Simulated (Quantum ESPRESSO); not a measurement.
# Magnetic state of CaMn2P2 from several starts, part 2 of 2

Does CaMn2P2 prefer parallel or opposed moments, or none?

Quantum ESPRESSO 7.5; PBE; plane waves with GBRV 1.5 PBE potentials, no spin-orbit coupling.

So far, absolute magnetization (μB): step 2 (start 1: ferro ++) 4.46.

**3. Run 2, typed as antiferro +−**

pw.in

```
&CONTROL
  calculation = 'scf'
  prefix = 'pwscf'
  outdir = './tmp'
  pseudo_dir = './pseudo'
  disk_io = 'nowf'
  tprnfor = .true.
  tstress = .true.
/
&SYSTEM
  ibrav = 0
  celldm(1) = 8
  nat = 5
  ntyp = 4
  ecutwfc = 40
  ecutrho = 280
  nbnd = 34
  occupations = 'smearing'
  smearing = 'gaussian'
  degauss = 0.01984463
  nspin = 2
  starting_magnetization(1) = 0
  starting_magnetization(2) = 0.2333
  starting_magnetization(3) = -0.2333
  starting_magnetization(4) = 0
/
&ELECTRONS
  conv_thr = 1d-08
  electron_maxstep = 150
  mixing_beta = 0.3
/
ATOMIC_SPECIES
Ca     40.0780 ca_pbe_v1.uspp.F.UPF
Mn1    54.9380 mn_pbe_v1.5.uspp.F.UPF
Mn2    54.9380 mn_pbe_v1.5.uspp.F.UPF
P      30.9738 p_pbe_v1.5.uspp.F.UPF
CELL_PARAMETERS alat
   0.8963336499612    0.0000000000000    0.0000000000000
  -0.4481668249806    0.7762477111383    0.0000000000000
   0.0000000000000    0.0000000000000    1.6019548509155
ATOMIC_POSITIONS crystal
Ca      0.0000000000    0.0000000000    0.0000000000
Mn1     0.3333333300    0.6666666700    0.6166500000
Mn2     0.6666666700    0.3333333300    0.3833500000
P       0.6666666700    0.3333333300    0.7180050000
P       0.3333333300    0.6666666700    0.2819950000
K_POINTS automatic
8 8 4 0 0 0
```

The run is started by

```sh
$ OMP_NUM_THREADS=1 mpirun -n 2 pw.x -nk 2 -in pw.in > pw.out
```

The log of the run:

```text
[banner, memory and clock lines left out]
Program PWSCF v.7.5 starts

     Message from routine setup:
     using ibrav=0 with symmetry is DISCOURAGED, use correct ibrav instead

     bravais-lattice index     =            0
     lattice parameter (alat)  =       8.0000  a.u.
     unit-cell volume          =     570.6769 (a.u.)^3
     number of atoms/cell      =            5
     number of atomic types    =            4
     number of electrons       =        50.00
     number of Kohn-Sham states=           34
     kinetic-energy cutoff     =      40.0000  Ry
     charge density cutoff     =     280.0000  Ry
     scf convergence threshold =      1.0E-08
     mixing beta               =       0.3000
     number of iterations used =            8  plain     mixing
     Exchange-correlation=  SLA  PW   PBX  PBC
                           (   1   4   3   4   0   0   0)

     celldm(1)=   8.000000  celldm(2)=   0.000000  celldm(3)=   0.000000
     celldm(4)=   0.000000  celldm(5)=   0.000000  celldm(6)=   0.000000

     crystal axes: (cart. coord. in units of alat)
               a(1) = (   0.896334   0.000000   0.000000 )
               a(2) = (  -0.448167   0.776248   0.000000 )
               a(3) = (   0.000000   0.000000   1.601955 )

     reciprocal axes: (cart. coord. in units 2 pi/alat)
               b(1) = (  1.115656  0.644124 -0.000000 )
               b(2) = (  0.000000  1.288249  0.000000 )
               b(3) = (  0.000000 -0.000000  0.624237 )

     PseudoPot. # 1 for Ca read from file:
     ca_pbe_v1.uspp.F.UPF
     Pseudo is Ultrasoft + core correction, Zval = 10.0

     PseudoPot. # 2 for Mn read from file:
     mn_pbe_v1.5.uspp.F.UPF
     Pseudo is Ultrasoft + core correction, Zval = 15.0

     PseudoPot. # 3 for Mn read from file:
     mn_pbe_v1.5.uspp.F.UPF
     Pseudo is Ultrasoft + core correction, Zval = 15.0

     PseudoPot. # 4 for P  read from file:
     p_pbe_v1.5.uspp.F.UPF
     Pseudo is Ultrasoft + core correction, Zval =  5.0

     atomic species   valence    mass     pseudopotential
     Ca               10.00    40.07800     Ca( 1.00)
     Mn1              15.00    54.93800     Mn( 1.00)
     Mn2              15.00    54.93800     Mn( 1.00)
     P                 5.00    30.97380     P ( 1.00)

     Starting magnetic structure
     atomic species   magnetization
     Ca              0.000
     Mn1             0.233
     Mn2            -0.233
     P               0.000

      6 Sym. Ops. (no inversion) found

   Cartesian axes

     site n.     atom                  positions (alat units)
         1        Ca     tau(   1) = (   0.0000000   0.0000000   0.0000000  )
         2        Mn1    tau(   2) = (  -0.0000000   0.5174985   0.9878455  )
         3        Mn2    tau(   3) = (   0.4481668   0.2587492   0.6141094  )
         4        P      tau(   4) = (   0.4481668   0.2587492   1.1502116  )
         5        P      tau(   5) = (  -0.0000000   0.5174985   0.4517433  )

     number of k points=    35  Gaussian smearing, width (Ry)=  0.0198
                       cart. coord. in units 2pi/alat
        k(    1) = (   0.0000000   0.0000000   0.0000000), wk =   0.0039062
        k(    2) = (   0.0000000   0.0000000   0.1560593), wk =   0.0078125
        k(    3) = (   0.0000000   0.0000000  -0.3121187), wk =   0.0039062
        k(    4) = (   0.0000000   0.1610311   0.0000000), wk =   0.0234375
        k(    5) = (   0.0000000   0.1610311   0.1560593), wk =   0.0234375
        [... 30 further k-points ...]

     Dense  grid:    44991 G-vectors     FFT dimensions: (  40,  40,  72)

     Smooth grid:    19485 G-vectors     FFT dimensions: (  30,  30,  54)

     Check: negative core charge=   -0.000031
     Generating pointlists ...
     new r_m :   0.2834 (alat units)  2.2669 (a.u.) for type    1
     new r_m :   0.2211 (alat units)  1.7691 (a.u.) for type    2
     new r_m :   0.2211 (alat units)  1.7691 (a.u.) for type    3
     new r_m :   0.2211 (alat units)  1.7691 (a.u.) for type    4

     Initial potential from superposition of free atoms

     starting charge      48.9941, renormalised to      50.0000
     Starting wfcs are   44 randomized atomic wfcs

     Self-consistent Calculation

     iteration #  1     ecut=    40.00 Ry     beta= 0.30
     Davidson diagonalization with overlap
     ethr =  1.00E-02,  avg # of iterations =  2.8

     total energy              =    -528.31742149 Ry
     estimated scf accuracy    <       1.45672929 Ry

     total magnetization       =     0.00 Bohr mag/cell
     absolute magnetization    =     5.81 Bohr mag/cell

     iteration #  2     ecut=    40.00 Ry     beta= 0.30
     Davidson diagonalization with overlap
     ethr =  2.91E-03,  avg # of iterations =  2.4

     total energy              =    -528.46474660 Ry
     estimated scf accuracy    <       0.97356379 Ry

     total magnetization       =     0.00 Bohr mag/cell
     absolute magnetization    =     5.55 Bohr mag/cell

     [... further iterations left out ...]

     iteration # 17     ecut=    40.00 Ry     beta= 0.30
     Davidson diagonalization with overlap
     ethr =  2.59E-10,  avg # of iterations =  2.0

     total energy              =    -528.64077755 Ry
     estimated scf accuracy    <       0.00000002 Ry

     total magnetization       =    -0.00 Bohr mag/cell
     absolute magnetization    =     5.65 Bohr mag/cell

     iteration # 18     ecut=    40.00 Ry     beta= 0.30
     Davidson diagonalization with overlap
     ethr =  3.67E-11,  avg # of iterations =  3.9

     Magnetic moment per site  (integrated on atomic sphere of radius R)
     atom   1 (R=0.283)  charge=  8.3513  magn= -0.0000
     atom   2 (R=0.221)  charge= 12.8478  magn=  2.3840
     atom   3 (R=0.221)  charge= 12.8477  magn= -2.3841
     atom   4 (R=0.221)  charge=  2.7120  magn= -0.0249
     atom   5 (R=0.221)  charge=  2.7120  magn=  0.0249

     End of self-consistent calculation

     [... lines left out ...]
     the Fermi energy is    11.1228 ev

!    total energy              =    -528.64077756 Ry
     estimated scf accuracy    <          3.4E-09 Ry
     smearing contrib. (-TS)   =      -0.00977516 Ry
     internal energy E=F+TS    =    -528.63100241 Ry

     The total energy is F=E-TS. E is the sum of the following terms:
     one-electron contribution =    -340.00362522 Ry
     hartree contribution      =     188.80883639 Ry
     xc contribution           =     -77.26510594 Ry
     ewald contribution        =    -300.17110763 Ry

     total magnetization       =    -0.00 Bohr mag/cell
     absolute magnetization    =     5.65 Bohr mag/cell

     convergence has been achieved in  18 iterations

     Forces acting on atoms (cartesian axes, Ry/au):

     atom    1 type  1   force =     0.00000000   -0.00000000   -0.00000525
     atom    2 type  2   force =     0.00000000    0.00000000   -0.00259178
     atom    3 type  3   force =     0.00000000    0.00000000    0.00259387
     atom    4 type  4   force =     0.00000000   -0.00000000    0.00144200
     atom    5 type  4   force =     0.00000000   -0.00000000   -0.00143884

     Total force =     0.004195     Total SCF correction =     0.000095

     Computing stress (Cartesian axis) and pressure

          total   stress  (Ry/bohr**3)                   (kbar)     P=       40.48
   0.00040382   0.00000000   0.00000000           59.40        0.00        0.00
   0.00000000   0.00040382   0.00000000            0.00       59.40        0.00
   0.00000000   0.00000000   0.00001793            0.00        0.00        2.64
```

The job ended after 3 min (2 MPI ranks of AMD EPYC 7571, shared host; peak memory 0.4 GiB; 6 min of CPU time).

Spin moment in the atom's sphere by atom:

```tsv
atom	spin moment in the atom's sphere (μB)
Ca1	0.00
Mn2	2.38
Mn3	-2.38
P4	-0.02
P5	0.02
```

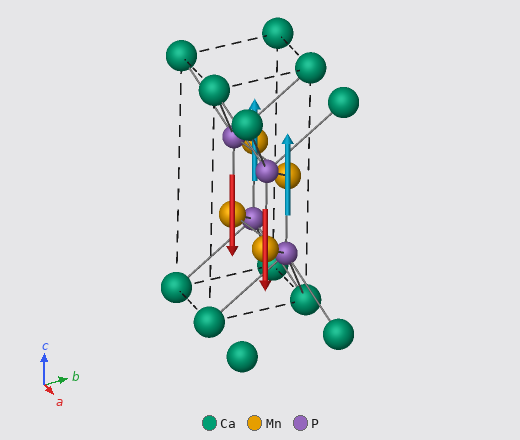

Spin moment in the atom's sphere as arrows, the longest 2.38 μB. Up and down stand for the sign. Arrows give size and sign along the axis of quantisation, drawn up and down the page. The two directions have two colours. Bonds to atoms that aren't drawn are left out. 2×1×1 cells are drawn. Some periodic images of atoms are drawn too.

Read from the output:

| Item | Value |
| --- | --- |
| smearing term TS | 0.1330 eV |
| pressure | 4.048 GPa |
| magnetization | 0 μB |
| absolute magnetization | 5.65 μB |
| final state | antiferromagnetic |

**4. Run 3 (no spin polarisation)**

pw.in, as its differences from that of step 3:

```diff
@@ -13,3 +13,3 @@
   nat = 5
-  ntyp = 4
+  ntyp = 3
   ecutwfc = 40
@@ -20,7 +20,2 @@
   degauss = 0.01984463
-  nspin = 2
-  starting_magnetization(1) = 0
-  starting_magnetization(2) = 0.2333
-  starting_magnetization(3) = -0.2333
-  starting_magnetization(4) = 0
 /
@@ -33,4 +28,3 @@
 Ca     40.0780 ca_pbe_v1.uspp.F.UPF
-Mn1    54.9380 mn_pbe_v1.5.uspp.F.UPF
-Mn2    54.9380 mn_pbe_v1.5.uspp.F.UPF
+Mn     54.9380 mn_pbe_v1.5.uspp.F.UPF
 P      30.9738 p_pbe_v1.5.uspp.F.UPF
@@ -42,4 +36,4 @@
 Ca      0.0000000000    0.0000000000    0.0000000000
-Mn1     0.3333333300    0.6666666700    0.6166500000
-Mn2     0.6666666700    0.3333333300    0.3833500000
+Mn      0.3333333300    0.6666666700    0.6166500000
+Mn      0.6666666700    0.3333333300    0.3833500000
 P       0.6666666700    0.3333333300    0.7180050000
```

The log of the run:

```text
     [... lines left out ...]
Program PWSCF v.7.5 starts
     [... lines left out ...]
     number of atoms/cell      =            5
     [... lines left out ...]
     number of electrons       =        50.00
     number of Kohn-Sham states=           34
     kinetic-energy cutoff     =      40.0000  Ry
     charge density cutoff     =     280.0000  Ry
     scf convergence threshold =      1.0E-08
     [... lines left out ...]
     12 Sym. Ops., with inversion, found
     [... lines left out ...]
     number of k points=    35  Gaussian smearing, width (Ry)=  0.0198
     [... lines left out ...]
     iteration # 13     ecut=    40.00 Ry     beta= 0.30
     [... lines left out ...]
     the Fermi energy is    10.9361 ev
!    total energy              =    -528.61173658 Ry
     estimated scf accuracy    <          1.3E-09 Ry
     smearing contrib. (-TS)   =      -0.01817481 Ry
     [... lines left out ...]
     convergence has been achieved in  13 iterations
     [... lines left out ...]
     Total force =     0.051323     Total SCF correction =     0.000182
     [... lines left out ...]
          total   stress  (Ry/bohr**3)                   (kbar)     P=      -50.79
     [... lines left out ...]
```

Run time: 72 s. Hardware: 2 MPI ranks; peak memory 0.33 GiB; 2.4 min of CPU time.

Read from the output:

```yaml
smearing_term_ts: 0.2473 eV
pressure: -5.079 GPa
final_state: non-magnetic (no spin polarisation)
```

**5. Energies of the orders**

An order is kept where moments of 0.15 μB or more survive with the typed signs; meshes match where a doubled cell samples the same k points as the first cell.

Orders:

```tsv
start	final state	typed order kept	energy over the lowest (meV a seeded atom)	largest site moment (μB)	net moment (μB a cell of the first run)	mesh matched	CPU time (s)
ferro ++	ferromagnetic	yes	19.15	1.89	3.925	yes	293.8
antiferro +-	antiferromagnetic	yes	0	2.384	0	yes	357.3
no spin polarisation	non-magnetic	-	197.6	0	0	yes	142.7
```

**6. Outcome**

```
lowest state found      : antiferromagnetic (from antiferro +-)
largest site moment     : 2.38 μB
next state with moments : ferromagnetic, 19.1 meV a seeded atom higher
state without moments   : 198 meV a seeded atom higher
```

**Reading.** The smearing terms TS of the orders run from 60 to 66 meV a seeded atom, so the differences would change at a smaller width: an order with a larger TS is lowered more by the smearing. This is the lowest of 3 collinear or spinless starts, no proof of the ground state. The smearing is not Fermi–Dirac, so its width is no temperature.

[Logs and program files are shortened in this print: banners, set-up blocks, solver, clock and traceback lines can be left out without a mark of their own.]

[Logs are printed without paths, hosts, clocks, repeated set-up lines and the standing remarks that a program may print on its own settings, such as how far it seeks lower states.]

[Hosts, paths, dates, database ids (printed as entryN), source tags and the programs' standing remarks are cut or masked in the printed files.]

[Where a cell is said to come from a database of computed structures, the database is the Materials Project.]
